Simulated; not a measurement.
Si₄O₇: single-point calculation

System: Si₄O₇ (defect cell, 11 atoms in the cell).
Method: DFT PBEsol, scalar-relativistic, plane waves, PAW, PAW set soft_1, no spin polarisation.

The structure derives from an entry of the Crystallography Open Database. Figures and captions count atoms from 1; the log counts them from 0 in places.

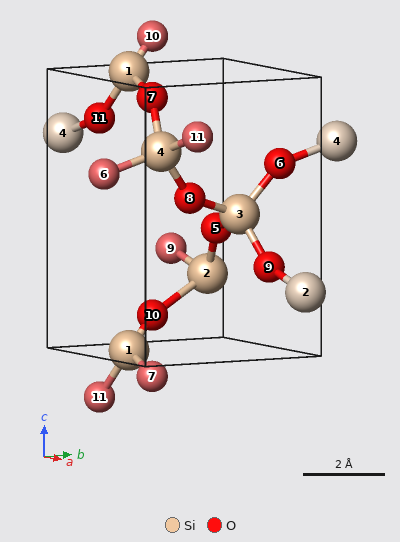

Figure 1. The structure (ball-and-stick view of the cell of the calculation, seen at an oblique angle; neighbours outside the cell are drawn fainter; atoms are numbered from 1 in the order of the input). An atom can appear more than once, as a periodic image.

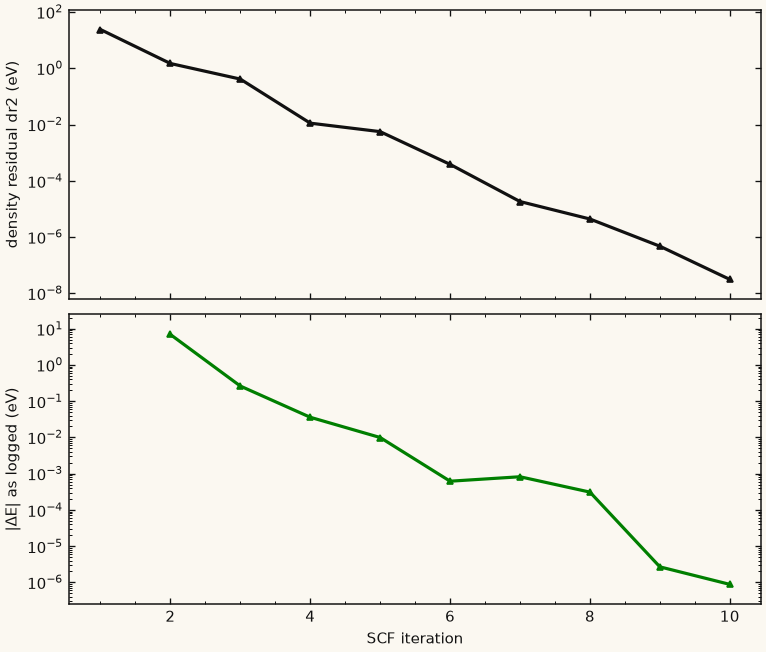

Figure 2. Convergence of the self-consistent field: density residual dr2 and size of the energy change against the SCF iteration. The residual falls at every step.

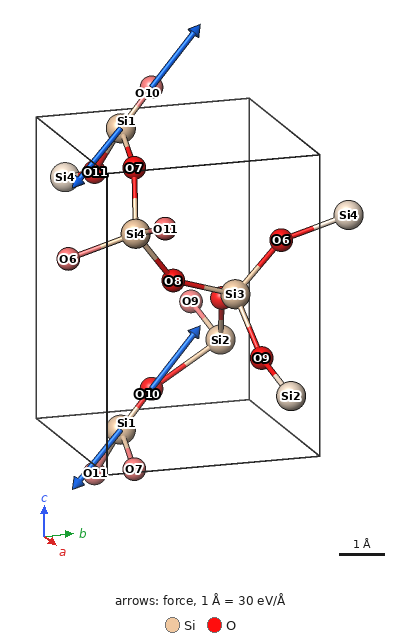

Figure 3. Forces on the atoms as blue arrows (ball-and-stick view of the cell of the calculation, seen slightly off an axis; neighbours outside the cell are drawn fainter; atoms are numbered from 1 in the order of the input); the smallest are left out. The largest act on O10 (55.42 eV/Å); Si1 (53.70 eV/Å). The geometry is not a stationary point of this energy.

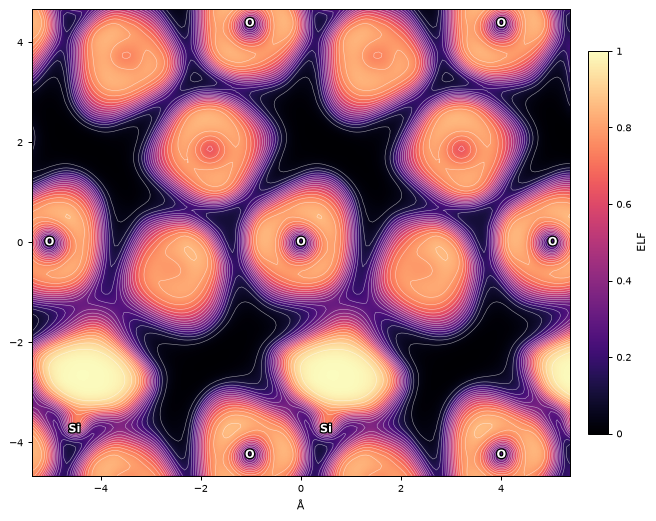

Figure 4. Electron localisation function on the (011) plane of the calculation cell. The section cuts through Si and O sites. The fields are those of the smooth PAW valence density.

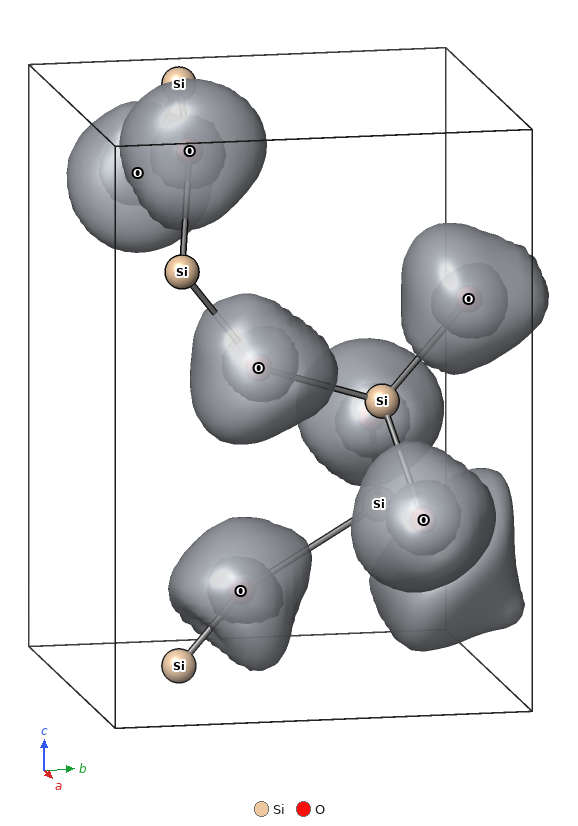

Figure 5. Isosurface of the ELF at 0.75 (grey), seen slightly off an axis. Only the valence region is drawn (cores and ρ < 0.01 e/Å³ removed). Sticks mark near contacts. The outline is the calculation cell. Along the contacts the grid gives the following. Si–O (1.17 Å): the ELF peaks at about 0.80 between the atoms (inside overlapping PAW spheres, so only a guide) (a polar covalent bond).

The input and output of the run follow.

### Input
```yaml
crystal:
  lattice:
    - [5.0280710349, 0.0, 0.0]
    - [0.0, 5.0280710349, 0.0]
    - [0.0, 0.0, 7.008869821]
  atoms:
    - { symbol: Si, position: [0.2980688287, 0.2980688287, 0.0] }
    - { symbol: Si, position: [0.2019311713, 0.7980688287, 0.25] }
    - { symbol: Si, position: [0.7019311713, 0.7019311713, 0.5] }
    - { symbol: Si, position: [0.7980688287, 0.2019311713, 0.75] }
    - { symbol: O, position: [0.3980463861, 0.7395636057, 0.4283767504] }
    - { symbol: O, position: [0.7604363943, 0.8980463861, 0.6783767504] }
    - { symbol: O, position: [0.6019536139, 0.2604363943, 0.9283767504] }
    - { symbol: O, position: [0.7395636057, 0.3980463861, 0.5716232496] }
    - { symbol: O, position: [0.8980463861, 0.7604363943, 0.3216232496] }
    - { symbol: O, position: [0.2515288443, 0.4576777677, 0.1171807532] }
    - { symbol: O, position: [0.1019536139, 0.2395636057, 0.8216232496] }
basis:
  ecutwfc: 420
kpoints:
  mp_grid: { grid: [4, 4, 4] }
hamiltonian:
  xc: pbesol
  pseudopotentials: { kind: paw, paw: { folder: soft_1 } }
scf:
  occupations: { method: gaussian, width: 0.05 }
output:
  forces: true
  stress: true
  eigenvalues: true
  write_density: true
  write_potential: true
  elf: true
  volumetric_format: npy
```

Launch command:
```bash
dft run input.yaml --threads 4 --pin off --max-ram 8192MiB --backend cpu --events-out ev --progress --plain --runs-dir out
```

### What the program printed
```
Warning: [file] the record states the generating functional pbe (its physics header spells it `PBE`), which answers neither for hamiltonian.xc's functional nor for the pbesol family's — results may be inconsistent (PPs are generated against a specific XC)
Warning: [file] the record states the generating functional pbe (its physics header spells it `PBE`), which answers neither for hamiltonian.xc's functional nor for the pbesol family's — results may be inconsistent (PPs are generated against a specific XC)
Engine: dft, aarch64-unknown-linux-gnu
Pseudopotentials: kind: paw
Pseudopotential: Si, paw, valence charge 4, recommended cutoff 420 eV (normal), [file]
Pseudopotential: O, paw, valence charge 6, recommended cutoff 420 eV (normal), [file]
Functional definition: PBEsol
  exchange = pbesol_x
  correlation = pbesol_c
Crystal: 11 atoms, lattice volume = 177.195 Å³
Basis set: ecut = 420 eV, 3491 PW (Γ), exchange–correlation on 72×72×96 points (8 copies of the dense FFT grid, shifted against one another)
Bands: 40, of which v1, the nominal top of the filled ones, is band 29 counted from 1 (28 counted from 0)
Symmetry: 1 space group operations
Space group: P1 (ITA 1), of the structure as read, at distance tolerance 5.6e-5 Å
k-points: 36 of 64 (time reversal used)
Non-local potential: Si, projectors of the file, l = 0: 2, l = 1: 2, l = 2: 1
Non-local potential: O, projectors of the file, l = 0: 2, l = 1: 2, l = 2: 1
PAW form: soft (Blöchl's): semilocal exchange-correlation on the pseudo side does not see the compensation charge
PAW frozen core: Si, regenerated for the run's functional, and the local potential with it (the file was generated under x = pbe(κ = 0.804, μ = 0.2195149727645171), c = pbe(β = 0.06672455060314922))
PAW frozen core: O, regenerated for the run's functional, and the local potential with it (the file was generated under x = pbe(κ = 0.804, μ = 0.2195149727645171), c = pbe(β = 0.06672455060314922))
PAW one-centre angular grid: Si, 110 points (default); XC on 64 Gauss nodes
PAW one-centre angular grid: O, 110 points (default); XC on 64 Gauss nodes
Initial density: superposition of atomic densities (chi_scale 0.1, normalization cell, long waves kept (reshape's long-wave potential 0.19 eV rms))
Initial wavefunctions: pseudopotential atomic-orbital guess
Functional: x = pbesol(κ = 0.804, μ = 0.12345679012345678), c = pbesol(β = 0.046)
SCF iter   1: F=—  HF=-6421.070119 eV  |F-HF|=—  |Δ(HF+E_count)|=         —  Δρ=1.27e-1  dr2=2.39e1  ethr=3.10e-3  ⟨swp⟩=6.9  Hψ=7453  notcnv=0  defer=35
preconditioner: auto → Resta (q_TF=auto, 2.265 Å⁻¹)  ε∞=2.6  [insulator: Δε(μ)=3.729 eV  Ē_g=16.537 eV  σ=0.050 eV  W_gap=1.00  n_scr=36 (ndim 8)  ℏωp=20.9 eV  f_vac=0.123  D(μ)=0.00/eV (n_scr^D=0)  ε∞_Penn≈2.6]
SCF iter   2: F=—  HF=-6414.163421 eV  |F-HF|=—  |Δ(HF+E_count)|=    6.91e0  Δρ=4.23e-2  dr2=1.48e0  ethr=3.10e-3  ⟨swp⟩=4.1  Hψ=3838  notcnv=0  defer=223
SCF iter   3: F=—  HF=-6413.902694 eV  |F-HF|=—  |Δ(HF+E_count)|=   2.61e-1  Δρ=1.91e-2  dr2=4.13e-1  ethr=2.55e-3  ⟨swp⟩=2.1  Hψ=1903  notcnv=0  defer=223
SCF iter   4: F=—  HF=-6413.866773 eV  |F-HF|=—  |Δ(HF+E_count)|=   3.59e-2  Δρ=2.40e-3  dr2=1.12e-2  ethr=7.13e-4  ⟨swp⟩=2.4  Hψ=2097  notcnv=0  defer=223
SCF iter   5: F=—  HF=-6413.876690 eV  |F-HF|=—  |Δ(HF+E_count)|=   9.92e-3  Δρ=2.00e-3  dr2=5.59e-3  ethr=1.94e-5  ⟨swp⟩=2.1  Hψ=2539  notcnv=0  defer=222
SCF iter   6: F=—  HF=-6413.877308 eV  |F-HF|=—  |Δ(HF+E_count)|=   6.18e-4  Δρ=4.61e-4  dr2=3.84e-4  ethr=9.63e-6  ⟨swp⟩=2.0  Hψ=2492  notcnv=0  defer=221
SCF iter   7: F=—  HF=-6413.878128 eV  |F-HF|=—  |Δ(HF+E_count)|=   8.20e-4  Δρ=9.21e-5  dr2=1.83e-5  ethr=6.62e-7  ⟨swp⟩=2.0  Hψ=2178  notcnv=0  defer=221
SCF iter   8: F=—  HF=-6413.878436 eV  |F-HF|=—  |Δ(HF+E_count)|=   3.09e-4  Δρ=5.81e-5  dr2=4.38e-6  ethr=3.16e-8  ⟨swp⟩=2.0  Hψ=2265  notcnv=0  defer=221
SCF iter   9: F=—  HF=-6413.878439 eV  |F-HF|=—  |Δ(HF+E_count)|=   2.68e-6  Δρ=1.84e-5  dr2=4.72e-7  ethr=7.55e-9  ⟨swp⟩=2.0  Hψ=2275  notcnv=0  defer=221
SCF iter  10: F=-6413.878440 eV  HF=-6413.878440 eV  |F-HF|=1.43e-7  |Δ(HF+E_count)|=   8.80e-7  Δρ=3.71e-6  dr2=3.12e-8  ethr=1.72e-10  ⟨swp⟩=21.0  Hψ=14896  notcnv=0
SCF 1 converged in 10 iterations: F = -6413.878440 eV  dr2 = 3.12e-8
  greatest PAW one-centre occupation: 0.902 electrons in one spin orbital (limit 2), on the O atom at site 9 (counted from 0), in its partial waves of l = 0
SCF converged after 10 iterations
Free energy (F): -6413.878440 eV
Harris-Foulkes:  -6413.878440 eV  (|F-HF|=1.43e-7)
Internal energy: -6413.878440 eV  (E = F + TS)
E sigma→0 (E₀):  -6413.878440 eV
Fermi energy:    4.526296 eV
--- Per-component energies (eV) ---
  E_band       = -357.514117
  E_kinetic    = 1385.497108
  E_local      = -4319.261514  (includes V_loc(G=0)·N_el)
  E_nonlocal   = 469.929468
  E_hartree    = 1631.414944
  E_xc         = -722.918710
  E_vxc        = -831.234116  (∫ρ·V_xc dr)
  E_paw        = -3102.602520  (= ΣΔE_a)
  E_vpaw       = -325.276787  (= ΣTr[D̂ρ^β])
  E_aug_tail   = 0.005895  (compensation charges beyond the density's cutoff)
  E_ewald      = -1756.316369
  E_core_change = 0.373258  (= ΣΔE_core)
  E_smearing   = -0.000000  (= −TS)
  E_closure    = -0.000000  (closes the sum)
  Σ components = -6413.878440   (vs F -6413.878440, Δ=0.00e0)
--- Forces (eV/Å), atoms counted from 1 ---
  atom   1  Si    10.35902399   -38.27648073   -36.20830834
  atom   2  Si     0.74961316     0.23754776    -2.45362579
  atom   3  Si    -0.11587464    -0.00747093     0.01844151
  atom   4  Si     0.00310404    -0.09684641    -0.00461760
  atom   5  O      0.27112962    -0.15327643     0.68379320
  atom   6  O      0.01233677    -0.03392939     0.02439806
  atom   7  O      0.17086970    -0.05210384    -0.19334698
  atom   8  O      0.01989138    -0.07501981     0.03495860
  atom   9  O     -0.42967393    -0.12879904     0.23138140
  atom  10  O    -11.05128713    38.61679107    38.18221485
  atom  11  O      0.01086671    -0.03043816    -0.31527063
  max |Σ_I F_I| component: 2.59e-5 eV/Å
--- Stress (GPa, compression-positive) ---
        3.857455      -8.102067      -7.509348
       -8.102063      23.096935      28.351252
       -7.509341      28.351237      27.718509
  P = ⅓ Tr σ = 18.2243 GPa (182.243 kbar)
--- Band table (eV; the first three rows and the last of 36) ---
  k-point 0: bands = ["-18.9402", "-18.2493", "-17.6862", "-16.8590", "-16.6485", "-16.6004", "-16.5598", "-8.5177", "-6.9071", "-6.0430", "-5.0706", "-4.9054", "-4.5382", "-4.4639", "-3.2427", "-2.6514", "-2.4665", "-2.1997", "-1.8450", "-1.5411", "-1.3916", "-1.3094", "-1.0934", "-0.6959", "-0.4442", "0.0065", "0.0946", "0.3161", "1.8291", "7.0091", "7.2640", "8.1686", "8.9376", "9.6052", "9.9757", "10.0399", "10.5504", "10.8989", "11.0941", "11.8242"]
  k-point 1: bands = ["-18.9157", "-18.3390", "-17.5739", "-16.9080", "-16.6486", "-16.5999", "-16.5606", "-8.4355", "-7.1584", "-5.8167", "-5.0308", "-4.9207", "-4.5754", "-4.5147", "-3.2693", "-2.5955", "-2.3988", "-2.1924", "-1.8770", "-1.5573", "-1.4121", "-1.3403", "-1.1736", "-0.6571", "-0.3632", "-0.0161", "0.0856", "0.2536", "1.9378", "6.5196", "7.7565", "8.2674", "8.8958", "9.3841", "9.9795", "10.1105", "10.7032", "10.8630", "11.1345", "11.7471"]
  k-point 2: bands = ["-18.8864", "-18.4184", "-17.4632", "-16.9708", "-16.6487", "-16.5994", "-16.5613", "-8.3309", "-7.3803", "-5.6317", "-5.0053", "-4.9062", "-4.6600", "-4.5414", "-3.2943", "-2.5371", "-2.2924", "-2.1970", "-1.9867", "-1.4963", "-1.4300", "-1.3454", "-1.3036", "-0.6162", "-0.2704", "-0.0493", "0.0775", "0.1791", "2.0481", "6.2571", "8.0327", "8.4078", "8.9523", "8.9959", "10.0390", "10.2641", "10.6207", "10.9378", "11.1942", "11.4819"]
  k-point 35: bands = ["-18.7717", "-17.8071", "-17.7900", "-17.2132", "-16.9004", "-16.6853", "-16.6653", "-6.8547", "-6.8193", "-6.7703", "-5.7282", "-4.5663", "-4.3891", "-4.1803", "-3.4880", "-3.0521", "-2.2184", "-2.0900", "-1.9802", "-1.8274", "-1.3528", "-1.3331", "-1.0312", "-0.8246", "-0.4957", "-0.3698", "-0.3109", "-0.1822", "2.8084", "6.6301", "7.7588", "7.9328", "9.2147", "9.8966", "9.9798", "10.2411", "10.3921", "10.5513", "11.0960", "11.2337"]
```

### Results in brief

| quantity | value |
| --- | --- |
| outcome | converged |
| electrons treated | 58 |
| free energy | −6413.8784 eV |
| Fermi energy | 4.526 eV |
| gap on the k-point mesh | 3.44 eV |
| pressure | 18.22 GPa |
| largest force (length of the vector) | 55.419 eV/Å |
| hardware | 4 threads of Arm Neoverse V2, 24 GiB of memory available, shared host |
| wall time | 8.4 s (CPU time 33 s) |
| peak memory | 0.52 GiB |

Warnings of the run: the PAW datasets were made with another functional.
